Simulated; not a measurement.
**Run report: Ti$_{12}$O, geometry relaxation (part 1 of 2)**

System: Ti$_{12}$O (slab, 13 atoms in the cell).
Method: DFT PBE, scalar-relativistic, plane waves, PAW, PAW set soft_1, no spin polarisation.

The structure derives from an entry of the Crystallography Open Database. The input holds or restrains some coordinates. Forces given for the steps count only the free coordinates. Figures and captions count atoms from 1; the log counts them from 0 in places.

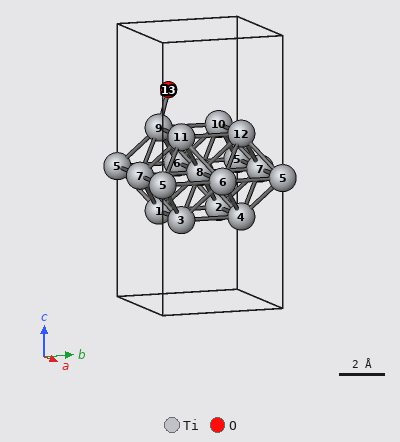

*The starting structure (ball-and-stick view of the cell of the calculation, with the vacuum cut short, seen slightly off an axis; atoms are numbered from 1 in the order of the input). An atom can appear more than once, as a periodic image.*

## Input file
```yaml
crystal:
  lattice:
    - [5.8150893847, 0.0, 0.0]
    - [0.0, 5.8150893847, 0.0]
    - [0.0, 0.0, 19.3059825436]
  atoms:
    - { symbol: Ti, position: [0.25, 0.25, 0.2071896621] }
    - { symbol: Ti, position: [0.25, 0.75, 0.2071896621] }
    - { symbol: Ti, position: [0.75, 0.25, 0.2071896621] }
    - { symbol: Ti, position: [0.75, 0.75, 0.2071896621] }
    - { symbol: Ti, position: [0.0, 0.0, 0.3057583574] }
    - { symbol: Ti, position: [0.0, 0.5, 0.3057583574] }
    - { symbol: Ti, position: [0.5, 0.0, 0.3057583574] }
    - { symbol: Ti, position: [0.5, 0.5, 0.3057583574] }
    - { symbol: Ti, position: [0.25, 0.25, 0.4043297214] }
    - { symbol: Ti, position: [0.25, 0.75, 0.4043297214] }
    - { symbol: Ti, position: [0.75, 0.25, 0.4043297214] }
    - { symbol: Ti, position: [0.75, 0.75, 0.4043297214] }
    - { symbol: O, position: [0.25, 0.3333333333, 0.4934212761] }
basis:
  ecutwfc: 420
kpoints:
  mp_grid: { grid: [5, 5, 1] }
hamiltonian:
  xc: pbe
  pseudopotentials: { kind: paw, paw: { folder: soft_1 } }
scf:
  occupations: { method: gaussian, width: 0.1 }
output:
  forces: true
  eigenvalues: true
relax:
  adjacent_minimum: "off"
  f_tol: 0.025
  max_steps: 16
  constraints:
    - { sites: [0, 1, 2, 3, 4, 5, 6, 7, 8, 9, 10, 11] }
    - { sites: [12], fix: xy }
efield:
  axis: 3
  dipole_correction: true
  ramp_width: 0.04
```

Machine: 4 threads of Arm Neoverse V1, 24 GiB of memory available, shared host.

Command:
```bash
dft run input.yaml --threads 4 --pin off --max-ram 12288MiB --backend cpu --events-out ev --progress --plain --runs-dir out
```

## Log
```
Engine: dft, aarch64-unknown-linux-gnu
Pseudopotentials: kind: paw
Pseudopotential: Ti, paw, valence charge 12, recommended cutoff 420 eV (normal), [file]
Pseudopotential: O, paw, valence charge 6, recommended cutoff 420 eV (normal), [file]
Functional definition: PBE
  parameter kappa = 0.804
  parameter beta = 0.06672455060314922
  exchange = pbe_x(kappa = kappa, mu = beta*pi^2/3)
  correlation = pbe_c(beta = beta)
Crystal: 13 atoms, lattice volume = 652.837 Å³
Basis set: ecut = 420 eV, 12829 PW (Γ), exchange–correlation on 80×80×270 points (8 copies of the dense FFT grid, shifted against one another)
Bands: 90, of which v1, the nominal top of the filled ones, is band 75 counted from 1 (74 counted from 0)
Symmetry: 2 space group operations
Space group: Pm (ITA 6), of the structure as read, at distance tolerance 8.7e-5 Å
k-points: 9 of 25 (time reversal used)
Non-local potential: Ti, projectors of the file, l = 0: 3, l = 1: 2, l = 2: 3, l = 3: 1
Non-local potential: O, projectors of the file, l = 0: 2, l = 1: 2, l = 2: 1
PAW form: soft (Blöchl's): semilocal exchange-correlation on the pseudo side does not see the compensation charge
PAW one-centre angular grid: Ti, 590 points (default); XC on 64 Gauss nodes
PAW one-centre angular grid: O, 110 points (default); XC on 64 Gauss nodes
Initial density: superposition of atomic densities (neutral atoms: chi_scale 0, normalization atom)
Initial wavefunctions: pseudopotential atomic-orbital guess
Functional: x = pbe(κ = 0.804, μ = 0.2195149727645171), c = pbe(β = 0.06672455060314922)
SCF iter   1: F=—  HF=-30574.219380 eV  |F-HF|=—  |Δ(HF+E_count)|=         —  Δρ=6.97e-2  dr2=1.50e2  ethr=3.10e-3  p=-0.000 e·Å  D=-6.21e-7 V/Å  ΔV_dip=0.00 eV  dr2_dipole=4.48e0  V_vac-E_F(+/−)=8.26/8.26 eV  ⟨swp⟩=9.9  Hψ=3875  notcnv=0
efield: sawtooth ramp at fractional position 0.8303 (placed from the atoms, in the widest stretch of the axis that holds none; the zero of the levels goes with the place), width 0.0400; the density the first Hamiltonian is built on has a dipole p = -0.000 e·Å; the dipole correction subtracts the counter field D = -6.21e-7 V/Å, which shifts the + side's vacuum level by +0.00 eV against the − side's; the planar-averaged density in the ramp window peaks in size at 5.7e-7 e/Å³
preconditioner: auto → LDOS  [metal: Δε(μ)=0.026 eV  Ē_g=3.176 eV  σ=0.100 eV  W_gap=0.14  n_scr=92 (ndim 8)  ℏωp=10.5 eV  f_vac=0.558  D(μ)=14.42/eV (n_scr^D=84)  β→1.0]
SCF iter   2: F=—  HF=-30575.429240 eV  |F-HF|=—  |Δ(HF+E_count)|=    1.21e0  Δρ=1.09e-1  dr2=2.61e2  ethr=3.10e-3  p=-0.663 e·Å  D=-1.84e-1 V/Å  ΔV_dip=3.55 eV  dr2_dipole=4.47e1  V_vac-E_F(+/−)=3.46/-0.09 eV  ⟨swp⟩=11.4  Hψ=4093  notcnv=0  defer=72
SCF iter   3: F=—  HF=-30557.521918 eV  |F-HF|=—  |Δ(HF+E_count)|=    1.79e1  Δρ=3.17e-2  dr2=3.12e1  ethr=3.10e-3  p=-0.376 e·Å  D=-1.04e-1 V/Å  ΔV_dip=2.01 eV  dr2_dipole=1.06e1  V_vac-E_F(+/−)=5.26/3.26 eV  ⟨swp⟩=10.3  Hψ=3403  notcnv=0  defer=28
SCF iter   4: F=—  HF=-30557.087129 eV  |F-HF|=—  |Δ(HF+E_count)|=   4.35e-1  Δρ=9.82e-3  dr2=6.93e0  ethr=3.10e-3  p=-0.094 e·Å  D=-2.61e-2 V/Å  ΔV_dip=0.50 eV  dr2_dipole=1.90e0  V_vac-E_F(+/−)=5.26/4.76 eV  ⟨swp⟩=4.7  Hψ=1443  notcnv=0  defer=34
SCF iter   5: F=—  HF=-30556.778259 eV  |F-HF|=—  |Δ(HF+E_count)|=   3.09e-1  Δρ=5.16e-3  dr2=4.06e-1  ethr=3.10e-3  p=-0.211 e·Å  D=-5.85e-2 V/Å  ΔV_dip=1.13 eV  dr2_dipole=3.25e-3  V_vac-E_F(+/−)=5.04/3.91 eV  ⟨swp⟩=2.3  Hψ=996  notcnv=0  defer=35
SCF iter   6: F=—  HF=-30556.752152 eV  |F-HF|=—  |Δ(HF+E_count)|=   2.61e-2  Δρ=2.17e-3  dr2=1.44e-1  ethr=2.71e-4  p=-0.211 e·Å  D=-5.85e-2 V/Å  ΔV_dip=1.13 eV  dr2_dipole=5.13e-2  V_vac-E_F(+/−)=4.95/3.82 eV  ⟨swp⟩=3.7  Hψ=1237  notcnv=0  defer=33
SCF iter   7: F=—  HF=-30556.752508 eV  |F-HF|=—  |Δ(HF+E_count)|=   3.56e-4  Δρ=9.94e-4  dr2=2.00e-2  ethr=9.58e-5  p=-0.195 e·Å  D=-5.41e-2 V/Å  ΔV_dip=1.04 eV  dr2_dipole=3.70e-3  V_vac-E_F(+/−)=4.89/3.85 eV  ⟨swp⟩=2.0  Hψ=960  notcnv=0  defer=33
SCF iter   8: F=—  HF=-30556.752686 eV  |F-HF|=—  |Δ(HF+E_count)|=   1.79e-4  Δρ=4.67e-4  dr2=7.54e-3  ethr=1.34e-5  p=-0.188 e·Å  D=-5.21e-2 V/Å  ΔV_dip=1.01 eV  dr2_dipole=1.51e-3  V_vac-E_F(+/−)=4.87/3.86 eV  ⟨swp⟩=2.3  Hψ=1067  notcnv=0  defer=26
SCF iter   9: F=—  HF=-30556.753091 eV  |F-HF|=—  |Δ(HF+E_count)|=   4.05e-4  Δρ=2.70e-4  dr2=2.85e-3  ethr=5.03e-6  p=-0.189 e·Å  D=-5.25e-2 V/Å  ΔV_dip=1.01 eV  dr2_dipole=8.81e-4  V_vac-E_F(+/−)=4.86/3.84 eV  ⟨swp⟩=2.0  Hψ=901  notcnv=0  defer=26
SCF iter  10: F=—  HF=-30556.753281 eV  |F-HF|=—  |Δ(HF+E_count)|=   1.90e-4  Δρ=1.24e-4  dr2=3.15e-4  ethr=1.90e-6  p=-0.192 e·Å  D=-5.33e-2 V/Å  ΔV_dip=1.03 eV  dr2_dipole=5.26e-5  V_vac-E_F(+/−)=4.85/3.82 eV  ⟨swp⟩=2.2  Hψ=969  notcnv=0  defer=26
SCF iter  11: F=—  HF=-30556.753361 eV  |F-HF|=—  |Δ(HF+E_count)|=   8.04e-5  Δρ=5.29e-5  dr2=6.06e-5  ethr=2.10e-7  p=-0.193 e·Å  D=-5.34e-2 V/Å  ΔV_dip=1.03 eV  dr2_dipole=2.01e-6  V_vac-E_F(+/−)=4.85/3.82 eV  ⟨swp⟩=2.1  Hψ=1028  notcnv=0  defer=26
SCF iter  12: F=—  HF=-30556.753387 eV  |F-HF|=—  |Δ(HF+E_count)|=   2.60e-5  Δρ=4.40e-5  dr2=2.80e-5  ethr=1.04e-8  p=-0.193 e·Å  D=-5.35e-2 V/Å  ΔV_dip=1.03 eV  dr2_dipole=8.64e-8  V_vac-E_F(+/−)=4.85/3.82 eV  ⟨swp⟩=24.8  Hψ=4692  notcnv=0
SCF iter  13: F=-30556.753388 eV  HF=-30556.753391 eV  |F-HF|=3.09e-6  |Δ(HF+E_count)|=   3.72e-6  Δρ=1.82e-5  dr2=5.71e-6  ethr=1.04e-8  p=-0.193 e·Å  D=-5.36e-2 V/Å  ΔV_dip=1.03 eV  dr2_dipole=1.90e-7  V_vac-E_F(+/−)=4.85/3.81 eV  ⟨swp⟩=6.9  Hψ=2557  notcnv=0
SCF 1 converged in 13 iterations: F = -30556.753388 eV  dr2 = 5.71e-6
  greatest PAW one-centre occupation: 0.999 electrons in one spin orbital (limit 2), on the Ti atom at site 6 (counted from 0), in its partial waves of l = 0
relax step   1: F+E_penalty+E_count = -30556.75338780 eV  Δ(F+E_penalty+E_count) = +0.000e0 eV  max|allowed force component| = 2.138e0 eV/Å  Δτ_max = 0.0000 Å  (13 SCF iters, dr2 threshold 1.56e-5 eV, accepted)
Initial density: handed on by an earlier stage of this run
Initial wavefunctions: those handed on with the density
iter 1 solved again at ethr=2.87e-5 eV; its pass at ethr=3.10e-3 eV (dr2=4.31e-2 eV) is discarded
SCF iter   1: F=—  HF=-30556.840747 eV  |F-HF|=—  |Δ(HF+E_count)|=         —  Δρ=1.89e-3  dr2=3.66e-2  ethr=2.87e-5  p=-0.193 e·Å  D=-5.36e-2 V/Å  ΔV_dip=1.03 eV  dr2_dipole=1.61e-3  V_vac-E_F(+/−)=4.85/3.81 eV  ⟨swp⟩=2.0  Hψ=2067  notcnv=0  defer=13
efield: sawtooth ramp at fractional position 0.8303 (handed on by an earlier solve), width 0.0400; the density the first Hamiltonian is built on has a dipole p = -0.193 e·Å; the dipole correction subtracts the counter field D = -5.36e-2 V/Å, which shifts the + side's vacuum level by +1.03 eV against the − side's; the planar-averaged density in the ramp window peaks in size at 7.9e-6 e/Å³
preconditioner: auto → LDOS  [metal: Δε(μ)=0.004 eV  Ē_g=2.360 eV  σ=0.100 eV  W_gap=0.02  n_scr=92 (ndim 8)  ℏωp=10.5 eV  f_vac=0.584  D(μ)=30.20/eV (n_scr^D=260)  β→1.0]
SCF iter   2: F=—  HF=-30556.836411 eV  |F-HF|=—  |Δ(HF+E_count)|=   4.34e-3  Δρ=1.37e-3  dr2=1.98e-2  ethr=2.44e-5  p=-0.161 e·Å  D=-4.46e-2 V/Å  ΔV_dip=0.86 eV  dr2_dipole=5.72e-4  V_vac-E_F(+/−)=4.68/3.81 eV  ⟨swp⟩=3.0  Hψ=1454  notcnv=0  defer=13
SCF iter   3: F=—  HF=-30556.834496 eV  |F-HF|=—  |Δ(HF+E_count)|=   1.91e-3  Δρ=3.89e-4  dr2=1.60e-3  ethr=1.32e-5  p=-0.167 e·Å  D=-4.62e-2 V/Å  ΔV_dip=0.89 eV  dr2_dipole=3.57e-5  V_vac-E_F(+/−)=4.71/3.82 eV  ⟨swp⟩=2.0  Hψ=1435  notcnv=0  defer=15
SCF iter   4: F=—  HF=-30556.834381 eV  |F-HF|=—  |Δ(HF+E_count)|=   1.15e-4  Δρ=8.42e-5  dr2=1.86e-4  ethr=1.07e-6  p=-0.165 e·Å  D=-4.58e-2 V/Å  ΔV_dip=0.89 eV  dr2_dipole=3.12e-5  V_vac-E_F(+/−)=4.70/3.82 eV  ⟨swp⟩=2.6  Hψ=1045  notcnv=0  defer=15
SCF iter   5: F=-30556.834367 eV  HF=-30556.834390 eV  |F-HF|=2.37e-5  |Δ(HF+E_count)|=   9.87e-6  Δρ=5.04e-5  dr2=3.04e-5  ethr=6.67e-8  p=-0.164 e·Å  D=-4.55e-2 V/Å  ΔV_dip=0.88 eV  dr2_dipole=1.20e-6  V_vac-E_F(+/−)=4.69/3.82 eV  ⟨swp⟩=13.1  Hψ=3564  notcnv=0
SCF 2 converged in 5 iterations: F = -30556.834367 eV  dr2 = 3.04e-5
relax step   2: F+E_penalty+E_count = -30556.83436673 eV  Δ(F+E_penalty+E_count) = -8.098e-2 eV  max|allowed force component| = 1.038e0 eV/Å  Δτ_max = 0.0503 Å  (5 SCF iters, dr2 threshold 1.00e-4 eV, accepted)
SCF iter   1: F=—  HF=-30556.860148 eV  |F-HF|=—  |Δ(HF+E_count)|=         —  Δρ=1.79e-3  dr2=3.45e-2  ethr=1.84e-4  p=-0.164 e·Å  D=-4.55e-2 V/Å  ΔV_dip=0.88 eV  dr2_dipole=1.33e-3  V_vac-E_F(+/−)=4.69/3.82 eV  ⟨swp⟩=2.0  Hψ=1377  notcnv=0  defer=8
efield: sawtooth ramp at fractional position 0.8303 (handed on by an earlier solve), width 0.0400; the density the first Hamiltonian is built on has a dipole p = -0.164 e·Å; the dipole correction subtracts the counter field D = -4.55e-2 V/Å, which shifts the + side's vacuum level by +0.88 eV against the − side's; the planar-averaged density in the ramp window peaks in size at 7.8e-6 e/Å³
preconditioner: auto → LDOS  [metal: Δε(μ)=0.001 eV  Ē_g=2.384 eV  σ=0.100 eV  W_gap=0.01  n_scr=92 (ndim 8)  ℏωp=10.5 eV  f_vac=0.585  D(μ)=30.23/eV (n_scr^D=260)  β→1.0]
SCF iter   2: F=—  HF=-30556.856549 eV  |F-HF|=—  |Δ(HF+E_count)|=   3.60e-3  Δρ=1.45e-3  dr2=2.12e-2  ethr=2.30e-5  p=-0.136 e·Å  D=-3.77e-2 V/Å  ΔV_dip=0.73 eV  dr2_dipole=6.79e-4  V_vac-E_F(+/−)=4.55/3.82 eV  ⟨swp⟩=3.0  Hψ=1444  notcnv=0  defer=12
SCF iter   3: F=—  HF=-30556.854480 eV  |F-HF|=—  |Δ(HF+E_count)|=   2.07e-3  Δρ=3.64e-4  dr2=1.48e-3  ethr=1.42e-5  p=-0.141 e·Å  D=-3.90e-2 V/Å  ΔV_dip=0.75 eV  dr2_dipole=5.64e-5  V_vac-E_F(+/−)=4.57/3.82 eV  ⟨swp⟩=2.0  Hψ=1420  notcnv=0  defer=12
SCF iter   4: F=—  HF=-30556.854378 eV  |F-HF|=—  |Δ(HF+E_count)|=   1.02e-4  Δρ=8.65e-5  dr2=2.30e-4  ethr=9.88e-7  p=-0.139 e·Å  D=-3.86e-2 V/Å  ΔV_dip=0.75 eV  dr2_dipole=3.90e-5  V_vac-E_F(+/−)=4.56/3.82 eV  ⟨swp⟩=2.7  Hψ=1156  notcnv=0  defer=12
SCF iter   5: F=-30556.854373 eV  HF=-30556.854391 eV  |F-HF|=1.77e-5  |Δ(HF+E_count)|=   1.31e-5  Δρ=4.44e-5  dr2=2.36e-5  ethr=4.49e-8  p=-0.138 e·Å  D=-3.82e-2 V/Å  ΔV_dip=0.74 eV  dr2_dipole=1.30e-6  V_vac-E_F(+/−)=4.56/3.82 eV  ⟨swp⟩=13.0  Hψ=3586  notcnv=0
SCF 3 converged in 5 iterations: F = -30556.854373 eV  dr2 = 2.36e-5
relax step   3: F+E_penalty+E_count = -30556.85437342 eV  Δ(F+E_penalty+E_count) = -2.001e-2 eV  max|allowed force component| = 1.628e-1 eV/Å  Δτ_max = 0.0437 Å  (5 SCF iters, dr2 threshold 6.74e-5 eV, accepted)
SCF iter   1: F=—  HF=-30556.854676 eV  |F-HF|=—  |Δ(HF+E_count)|=         —  Δρ=2.22e-4  dr2=5.37e-4  ethr=3.35e-6  p=-0.138 e·Å  D=-3.82e-2 V/Å  ΔV_dip=0.74 eV  dr2_dipole=3.37e-5  V_vac-E_F(+/−)=4.56/3.82 eV  ⟨swp⟩=2.0  Hψ=1308  notcnv=0
efield: sawtooth ramp at fractional position 0.8303 (handed on by an earlier solve), width 0.0400; the density the first Hamiltonian is built on has a dipole p = -0.138 e·Å; the dipole correction subtracts the counter field D = -3.82e-2 V/Å, which shifts the + side's vacuum level by +0.74 eV against the − side's; the planar-averaged density in the ramp window peaks in size at 7.8e-6 e/Å³
preconditioner: auto → LDOS  [metal: Δε(μ)=0.006 eV  Ē_g=2.383 eV  σ=0.100 eV  W_gap=0.03  n_scr=92 (ndim 8)  ℏωp=10.5 eV  f_vac=0.585  D(μ)=30.21/eV (n_scr^D=260)  β→1.0]
SCF iter   2: F=—  HF=-30556.854865 eV  |F-HF|=—  |Δ(HF+E_count)|=   1.89e-4  Δρ=1.77e-4  dr2=3.25e-4  ethr=3.58e-7  p=-0.141 e·Å  D=-3.91e-2 V/Å  ΔV_dip=0.76 eV  dr2_dipole=3.53e-6  V_vac-E_F(+/−)=4.58/3.82 eV  ⟨swp⟩=3.0  Hψ=1574  notcnv=0
SCF iter   3: F=—  HF=-30556.854834 eV  |F-HF|=—  |Δ(HF+E_count)|=   3.02e-5  Δρ=4.22e-5  dr2=1.63e-5  ethr=2.17e-7  p=-0.140 e·Å  D=-3.89e-2 V/Å  ΔV_dip=0.75 eV  dr2_dipole=1.27e-7  V_vac-E_F(+/−)=4.57/3.82 eV  ⟨swp⟩=2.0  Hψ=1166  notcnv=0
SCF iter   4: F=-30556.854833 eV  HF=-30556.854833 eV  |F-HF|=5.93e-7  |Δ(HF+E_count)|=   1.30e-6  Δρ=7.15e-6  dr2=9.86e-7  ethr=1.10e-9  p=-0.141 e·Å  D=-3.90e-2 V/Å  ΔV_dip=0.75 eV  dr2_dipole=1.59e-7  V_vac-E_F(+/−)=4.57/3.82 eV  ⟨swp⟩=9.2  Hψ=3537  notcnv=0
SCF 4 converged in 4 iterations: F = -30556.854833 eV  dr2 = 9.86e-7
relax step   4: F+E_penalty+E_count = -30556.85483259 eV  Δ(F+E_penalty+E_count) = -4.592e-4 eV  max|allowed force component| = 4.961e-3 eV/Å  Δτ_max = 0.0053 Å  (4 SCF iters, dr2 threshold 1.66e-6 eV, accepted)
iter 1 solved again at ethr=7.30e-10 eV; its pass at ethr=3.10e-3 eV (dr2=1.09e-6 eV) is discarded
SCF iter   1: F=—  HF=-30556.854468 eV  |F-HF|=—  |Δ(HF+E_count)|=         —  Δρ=7.24e-6  dr2=1.09e-6  ethr=7.30e-10  p=-0.141 e·Å  D=-3.90e-2 V/Å  ΔV_dip=0.75 eV  dr2_dipole=1.95e-7  V_vac-E_F(+/−)=4.57/3.82 eV  ⟨swp⟩=1.0  Hψ=1944  notcnv=0
efield: sawtooth ramp at fractional position 0.8303 (handed on by an earlier solve), width 0.0400; the density the first Hamiltonian is built on has a dipole p = -0.141 e·Å; the dipole correction subtracts the counter field D = -3.90e-2 V/Å, which shifts the + side's vacuum level by +0.75 eV against the − side's; the planar-averaged density in the ramp window peaks in size at 7.9e-6 e/Å³
SCF iter   2: F=—  HF=-30556.854833 eV  |F-HF|=—  |Δ(HF+E_count)|=   3.66e-4  Δρ=3.65e-6  dr2=2.02e-7  ethr=7.28e-10  p=-0.141 e·Å  D=-3.90e-2 V/Å  ΔV_dip=0.75 eV  dr2_dipole=1.15e-8  V_vac-E_F(+/−)=4.57/3.82 eV  ⟨swp⟩=2.0  Hψ=1041  notcnv=0
SCF iter   3: F=-30556.854833 eV  HF=-30556.854834 eV  |F-HF|=3.14e-8  |Δ(HF+E_count)|=   6.85e-8  Δρ=2.56e-6  dr2=6.31e-8  ethr=6.67e-11  p=-0.141 e·Å  D=-3.90e-2 V/Å  ΔV_dip=0.75 eV  dr2_dipole=1.33e-9  V_vac-E_F(+/−)=4.57/3.82 eV  ⟨swp⟩=5.1  Hψ=2696  notcnv=0
SCF 5 converged in 3 iterations: F = -30556.854833 eV  dr2 = 6.31e-8
relax step   5: F+E_penalty+E_count = -30556.85483349 eV  Δ(F+E_penalty+E_count) = -8.981e-7 eV  max|allowed force component| = 4.656e-3 eV/Å  Δτ_max = 0.0000 Å  (3 SCF iters, accepted)
```

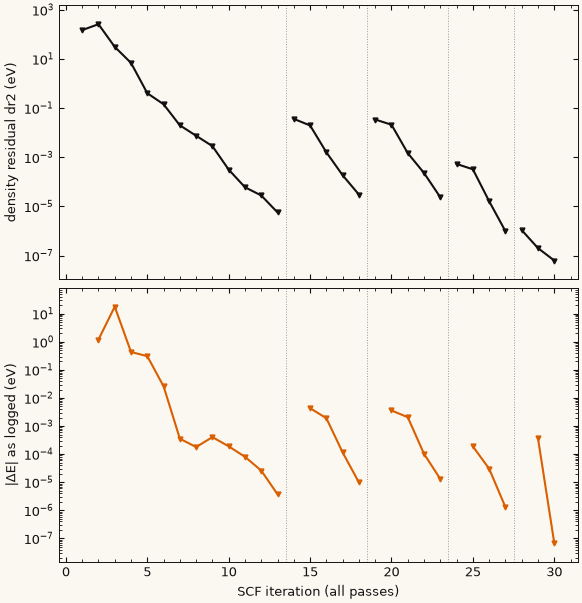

*Convergence of the self-consistent field: density residual dr2 and size of the energy change against the SCF iteration. The dotted lines part the SCF passes of the relaxation: geometry steps, rejected trials and re-solves on a re-selected basis.*

The 5 passes take 3 to 13 iterations each, 30 in all.

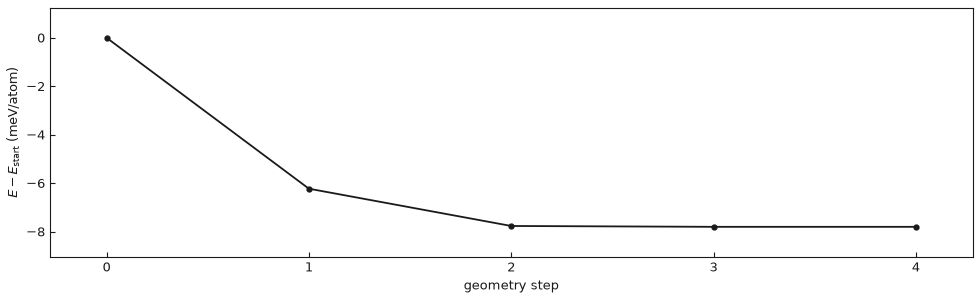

*Progress of the restrained relaxation, step by step (the first geometry is step 0 here and step 1 in the log).*
